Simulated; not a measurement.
**Single-point calculation of Ge₅₃Si (part 1 of 2)**

- system: Ge₅₃Si (defect cell, 54 atoms in the cell)
- method: DFT PBE, scalar-relativistic, plane waves, PAW, spin-polarised

The structure derives from an entry of the Crystallography Open Database.

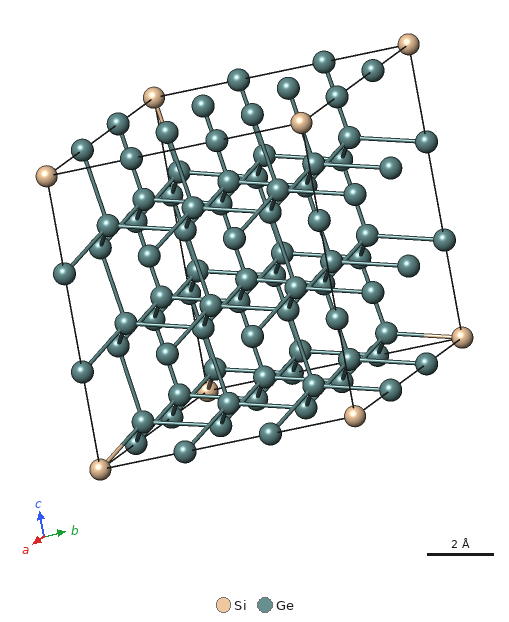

**Figure 1.** The input geometry (ball-and-stick view of the cell of the calculation, seen slightly off an axis). An atom can appear more than once, as a periodic image. Near neighbours in the periodic cell (some may lie outside the picture): Si has 4 Ge at 2.41 Å; Ge has 4 Ge at 2.45 to 2.46 Å; Ge has 3 Ge at 2.46 Å and 1 Si at 2.41 Å.

Input file:
```yaml
crystal:
  lattice:
    - [0.0, 8.48673, 8.48673]
    - [8.48673, 0.0, 8.48673]
    - [8.48673, 8.48673, 0.0]
  atoms:
    - { symbol: Si, position: [-5.2979e-06, -4.56344e-05, 4.57526e-05] }
    - { symbol: Ge, position: [9.4721e-06, -0.0001045201, 0.332690817] }
    - { symbol: Ge, position: [-2.9104e-06, -9.78808e-05, 0.667577918] }
    - { symbol: Ge, position: [-0.0001086046, 0.3325700867, -9.42959e-05] }
    - { symbol: Ge, position: [0.0002114532, 0.3333230314, 0.3332725754] }
    - { symbol: Ge, position: [-4.65469e-05, 0.3325926688, 0.6676604904] }
    - { symbol: Ge, position: [-0.0001304761, 0.6675829142, -7.17491e-05] }
    - { symbol: Ge, position: [-5.9564e-05, 0.6675333977, 0.3326987445] }
    - { symbol: Ge, position: [-0.0003796873, 0.666778235, 0.6668671305] }
    - { symbol: Ge, position: [0.3328272807, -0.0001790041, -0.0001627781] }
    - { symbol: Ge, position: [0.3333834272, -2.44431e-05, 0.3333491486] }
    - { symbol: Ge, position: [0.3329195718, -0.0001692226, 0.667507448] }
    - { symbol: Ge, position: [0.3332657282, 0.3333020557, 0.0001477703] }
    - { symbol: Ge, position: [0.3333478266, 0.3332955239, 0.3333668515] }
    - { symbol: Ge, position: [0.3333325455, 0.3333694143, 0.6667320696] }
    - { symbol: Ge, position: [0.3327427905, 0.667604147, -0.0001576505] }
    - { symbol: Ge, position: [0.3332750326, 0.666574535, 0.3335037746] }
    - { symbol: Ge, position: [0.3332642641, 0.6666110489, 0.6667263337] }
    - { symbol: Ge, position: [0.6675521092, -4.11271e-05, -9.40683e-05] }
    - { symbol: Ge, position: [0.6675891573, -3.39266e-05, 0.3326800094] }
    - { symbol: Ge, position: [0.6668738388, -0.0001338394, 0.6667266562] }
    - { symbol: Ge, position: [0.667512813, 0.3327357694, -5.89155e-05] }
    - { symbol: Ge, position: [0.6667502165, 0.3333839684, 0.333398427] }
    - { symbol: Ge, position: [0.6667284006, 0.3334105514, 0.6666525339] }
    - { symbol: Ge, position: [0.6667088381, 0.6667657457, -0.0001209148] }
    - { symbol: Ge, position: [0.6666731709, 0.666685205, 0.3333858947] }
    - { symbol: Ge, position: [0.6667684554, 0.6667707771, 0.6667346805] }
    - { symbol: Ge, position: [0.0819929799, 0.0817933316, 0.0817890176] }
    - { symbol: Ge, position: [0.0832732631, 0.0832944403, 0.4167542061] }
    - { symbol: Ge, position: [0.0820630469, 0.0818320804, 0.7543789423] }
    - { symbol: Ge, position: [0.0831795627, 0.4168996883, 0.0830290512] }
    - { symbol: Ge, position: [0.083264026, 0.4168392196, 0.4168080892] }
    - { symbol: Ge, position: [0.083262033, 0.4168118007, 0.7499475145] }
    - { symbol: Ge, position: [0.0819113144, 0.754477718, 0.0817867153] }
    - { symbol: Ge, position: [0.0832126684, 0.7500796912, 0.4167366504] }
    - { symbol: Ge, position: [0.0832145248, 0.7501164329, 0.7499508078] }
    - { symbol: Ge, position: [0.4168073798, 0.0832953297, 0.0831150619] }
    - { symbol: Ge, position: [0.416837064, 0.0832813607, 0.4166513023] }
    - { symbol: Ge, position: [0.4168574867, 0.083435706, 0.7498298729] }
    - { symbol: Ge, position: [0.4167589557, 0.4169067646, 0.0831232318] }
    - { symbol: Ge, position: [0.4167415099, 0.4166902826, 0.4165855023] }
    - { symbol: Ge, position: [0.4167071427, 0.41673274, 0.7499526595] }
    - { symbol: Ge, position: [0.4167209788, 0.7500433339, 0.0832528946] }
    - { symbol: Ge, position: [0.4166685959, 0.7500433139, 0.4165921828] }
    - { symbol: Ge, position: [0.4167738366, 0.7500708135, 0.7498369154] }
    - { symbol: Ge, position: [0.7544072049, 0.0820266031, 0.0817793262] }
    - { symbol: Ge, position: [0.7501054859, 0.0834237848, 0.4166010726] }
    - { symbol: Ge, position: [0.7500996381, 0.083464852, 0.7498963426] }
    - { symbol: Ge, position: [0.7499967943, 0.416814729, 0.0832084446] }
    - { symbol: Ge, position: [0.7502194176, 0.416769016, 0.4165060414] }
    - { symbol: Ge, position: [0.7500279001, 0.416811713, 0.7499388419] }
    - { symbol: Ge, position: [0.749991596, 0.7501621085, 0.083194993] }
    - { symbol: Ge, position: [0.7500257441, 0.7501602844, 0.4165941339] }
    - { symbol: Ge, position: [0.7499138362, 0.7501632279, 0.749961846] }
magnetization:
  spin_polarized: true
basis:
  ecutwfc: 420
  fft_grid_basis: typed
kpoints:
  mp_grid: { grid: [1, 1, 1] }
hamiltonian:
  xc: pbe
  pseudopotentials: { kind: paw }
scf:
  occupations: { method: gaussian, width: 0.05 }
  n_extra_bands: 20
output:
  forces: true
  stress: false
  eigenvalues: true
  bader: false
  write_density: false
  volumetric_format: npy
  populations: true
  band_densities:
    - { e_range: [-0.25, 0.25] }
    - { e_range: [-1.2, 0.0] }
    - { e_range: [0.0, 1.2] }
    - { e_range: [-0.09, 0.06] }
    - { e_range: [0.29, 0.68] }
    - { e_range: [-1.31, -1.17] }
    - { e_range: [1.28, 1.49] }
  dos:
    e_range: [-30, 8]
    de: 0.02
    method: { smearing: { sigma: 0.03, scheme: gaussian } }
    projected: { site_lists: { Ge: [Ge], Si: [Si] } }
checkpoint:
  read: start.run
  write: ck
  compress: false
  write_wavefunctions: false
  write_every: 100000
```

Machine: 8 threads of Arm Neoverse V2, 24 GiB of memory available, shared host.

Run as:
```bash
dft run input.yaml --threads 8 --pin off --max-ram 16384MiB --backend cpu --events-out ev --progress --plain --runs-dir out
```

Log:
```
Warning: checkpoint.read: spin seed differs: saved a98b24f8ca70…, current fabeab18c3a5…; the loaded state replaces the seed-built initial guess (but the starting_ns of a DFT+U solve that opens without the state's occupation matrices), so the run may converge into the producing seed's basin, or, where the symmetry group that follows from this deck's starting moments and starting_ns does not hold the saved magnetisation, lose that magnetisation at its first build. Where atoms have moved since the state was saved, this difference can also decide whether moments are moved with them. A self-consistent run of this deck without the state starts from its starting moments and, under a DFT+U term, its starting_ns
scf.n_extra_bands = 20 over 373 filled bands (N_el = 746.0): the run solves 393 bands
Engine: dft, aarch64-unknown-linux-gnu
Pseudopotentials: kind: paw
Pseudopotential: Si, paw, valence charge 4, recommended cutoff 420 eV (normal), Si.paw
Pseudopotential: Ge, paw, valence charge 14, recommended cutoff 420 eV (normal), Ge.paw
Functional definition: PBE
  parameter kappa = 0.804
  parameter beta = 0.06672455060314922
  exchange = pbe_x(kappa = kappa, mu = beta*pi^2/3)
  correlation = pbe_c(beta = beta)
Crystal: 54 atoms, lattice volume = 1222.506 Å³
Basis set: ecut = 420 eV, 23973 PW (Γ), exchange–correlation on 162×162×162 points (8 copies of the dense FFT grid, shifted against one another)
Bands: 393, of which v1, the nominal top of the filled ones, is band 373 counted from 1 (372 counted from 0)
Symmetry: 1 space group operations
Space group: P1 (ITA 1), of the structure as read, at distance tolerance 1.1e-4 Å
k-points: 1
Non-local potential: Si, projectors of the file, l = 0: 2, l = 1: 2, l = 2: 2
Non-local potential: Ge, projectors of the file, l = 0: 2, l = 1: 2, l = 2: 3, l = 3: 1
PAW form: soft (Blöchl's): semilocal exchange-correlation on the pseudo side does not see the compensation charge
PAW one-centre angular grid: Si, 110 points (default); XC on 64 Gauss nodes
PAW one-centre angular grid: Ge, 590 points (default); XC on 64 Gauss nodes
Initial density: read from a saved state, or passed on in memory by an earlier SCF of this step, an earlier step, the calling program or the single point that the run made first
Stability of the state it starts from, as read at its close in the collinear treatment: not read negative (Ritz values of 1 − χ₀K, real part plus size of imaginary part, from 0.59 to 0.77, by its mixing steps under no symmetry); its run was given moments
Initial wavefunctions: pseudopotential atomic-orbital guess
Functional: x = pbe(κ = 0.804, μ = 0.2195149727645171), c = pbe(β = 0.06672455060314922)
iter 1 solved again at ethr=2.41e-7 eV; its pass at ethr=3.10e-3 eV (dr2=1.80e-3 eV) is discarded
SCF iter   1: F=—  HF=-228248.504642 eV  |F-HF|=—  |Δ(HF+E_count)|=         —  Δρ=6.84e-7 (↑5.60e-7 ↓6.84e-7)  dr2=1.29e-8  dr2_m=2.99e-10  M=0.000 μB ∫|m|=0.000 μB  β_m=0.30  ethr=2.41e-7  ⟨swp⟩=3.0  Hψ=4498  notcnv=0
eigensolver tolerance schedule: the retry pair's looser diagonalisation over-reported the residual by 139348.49 of it (diagonalisation noise at an unbounded share of the residual, at the tolerance the schedule requests for it); recorded, not acted on — ethr = c·dr2/N_el stays at c = 1.0e-1
preconditioner: auto → Resta (q_TF=auto, 2.513 Å⁻¹)  ε∞=3.1  [insulator: Δε(μ)=0.072 eV  Ē_g=19.801 eV  σ=0.050 eV  W_gap=0.67  n_scr=330 (ndim 8)  ℏωp=29.0 eV  f_vac=0.098  D(μ)=41.25/eV (n_scr^D=330)  ε∞_Penn≈3.1]
spin=Collinear: Resta preconditioning applied to the charge; magnetization (m = ρ↑ − ρ↓) channel mixes plain (no charge-response kernel on spin).
SCF iter   2: F=—  HF=-228248.505230 eV  |F-HF|=—  |Δ(HF+E_count)|=   5.89e-4  Δρ=2.93e-7 (↑2.93e-7 ↓2.16e-7)  dr2=1.71e-9  dr2_m=2.17e-10  M=0.000 μB ∫|m|=0.000 μB  β_m=0.26  ethr=1.73e-12  ⟨swp⟩=6.0  Hψ=2744  notcnv=0
SCF iter   3: F=-228248.505230 eV  HF=-228248.505230 eV  |F-HF|=9.31e-10  |Δ(HF+E_count)|=  9.31e-10  Δρ=2.18e-7 (↑2.18e-7 ↓1.57e-7)  dr2=7.24e-10  dr2_m=1.76e-10  M=0.000 μB ∫|m|=0.000 μB  ethr=1.00e-12  ⟨swp⟩=1.0  Hψ=1580  notcnv=0
SCF 1 converged in 3 iterations: F = -228248.505230 eV  dr2 = 7.24e-10
  greatest PAW one-centre occupation: 0.998 electrons in one spin orbital (limit 2), on the Ge atom at site 9 (counted from 0), in its partial waves of l = 2
NSCF: frozen V_eff on 1 k-points
SCF converged after 3 iterations
Magnetization: 0.0001 μB (373.0001 up, 372.9999 down)
Absolute magnetization: 0.0001 μB (∫|ρ↑−ρ↓|, with the PAW one-centre terms)
Spin contamination: 0.0000 ħ² per cell (⟨S²⟩ above its minimum at these occupations)
Per-site moments (μB) at R_I (Å): [(-1.5238948595365081e-6, 0.9923021498486072), (1.647159087768937e-6, 1.0098490532109625), (1.699619999388241e-6, 1.0097307847795332), (1.682933385107324e-6, 1.0101718797624524), (1.6470293977631086e-6, 1.0105549641026152), (1.7108485776725248e-6, 1.0098494555705504), (1.667779444504454e-6, 1.010099969256851), (1.6378542350665176e-6, 1.010013417271497), (1.6264936801079338e-6, 1.0094007513675414), (1.6657598673336268e-6, 1.009694639658787), (1.6669331462404572e-6, 1.0103132062579263), (1.7019147056147207e-6, 1.0096247144992), (1.620668614957428e-6, 1.0106154473239841), (1.6585583907302455e-6, 1.0106158152420361), (1.77086291392033e-6, 1.0103195982270088), (1.6664566847115937e-6, 1.0098987635733376), (1.7240124113076396e-6, 1.0101195915070562), (1.7603229484107442e-6, 1.0100953072273637), (1.6737541219436863e-6, 1.0097735240945966), (1.655855462764336e-6, 1.0098088909584682), (1.6301970664589123e-6, 1.0093866260122113), (1.6836860357701693e-6, 1.0099087553253145), (1.7385645185406503e-6, 1.0104261994321246), (1.7719329097068778e-6, 1.0103675685485942), (1.599376225070023e-6, 1.01025258421335), (1.7295526270799262e-6, 1.0102488045976643), (1.6264528390201316e-6, 1.0096372478464197), (1.0320050985792472e-6, 0.9927221021911222), (1.318609794289746e-6, 1.010703312651594), (9.165834359144443e-7, 0.9930711319516615), (1.423885050146704e-6, 1.0109374318869482), (1.3422559859822647e-6, 1.0109264281133523), (1.5977911603394737e-6, 1.0098494555705504), (1.0639995249811452e-6, 0.9923021498486072), (1.6368721994226654e-6, 1.0098490532109625), (1.6061844807842403e-6, 1.0097307847795332), (1.397800393835094e-6, 1.0106154473239841), (1.3021717352876694e-6, 1.0106444853903764), (1.589910590696109e-6, 1.0100512152082295), (1.4155721416094096e-6, 1.010885085775812), (1.6569718758806217e-6, 1.0101195915070562), (1.6402921605449725e-6, 1.0100953072273637), (1.6661694375939236e-6, 1.009694639658787), (1.6613898346543466e-6, 1.0103132062579263), (1.6014399561868124e-6, 1.0096247144992), (1.0181032877509258e-6, 0.9927505613016057), (1.611635461655493e-6, 1.0101692057262865), (1.5868439746453125e-6, 1.0101818578838502), (1.6535853647929268e-6, 1.0099087553253145), (1.6590124975782656e-6, 1.0102488045976643), (1.5920513254263277e-6, 1.0102976304298692), (1.6602467078980723e-6, 1.0097735240945966), (1.628702169834518e-6, 1.0098088909584682), (1.748459735760354e-6, 1.0093866260122113)]
Free energy (F): -228248.505230 eV
Harris-Foulkes:  -228248.505230 eV  (|F-HF|=9.31e-10)
Internal energy: -228248.453672 eV  (E = F + TS)
E sigma→0 (E₀):  -228248.479451 eV
Entropy (-TS):   -0.051558 eV (-0.955 meV/atom)
Fermi energy:    8.660114 eV
--- Per-component energies (eV) ---
  E_band       = -7820.625518
  E_kinetic    = 5995.248107
  E_local      = -131951.924930  (includes V_loc(G=0)·N_el)
  E_nonlocal   = 22264.262158
  E_hartree    = 58026.667738
  E_xc         = -4061.510002
  E_vxc        = -3474.990577  (∫ρ·V_xc dr)
  E_paw        = -107630.584806  (= ΣΔE_a)
  E_vpaw       = -16706.568114  (= ΣTr[D̂ρ^β])
  E_aug_tail   = 0.018874  (compensation charges beyond the density's cutoff)
  E_ewald      = -70890.630812
  E_smearing   = -0.051558  (= −TS)
  E_closure    = -0.000000  (closes the sum)
  Σ components = -228248.505230   (vs F -228248.505230, Δ=0.00e0)
```

The run behind this (54 atoms in its input, 3 SCF iterations) took 33 s on 8 threads of Arm Neoverse V2. The machine was shared, and the program was a development build.
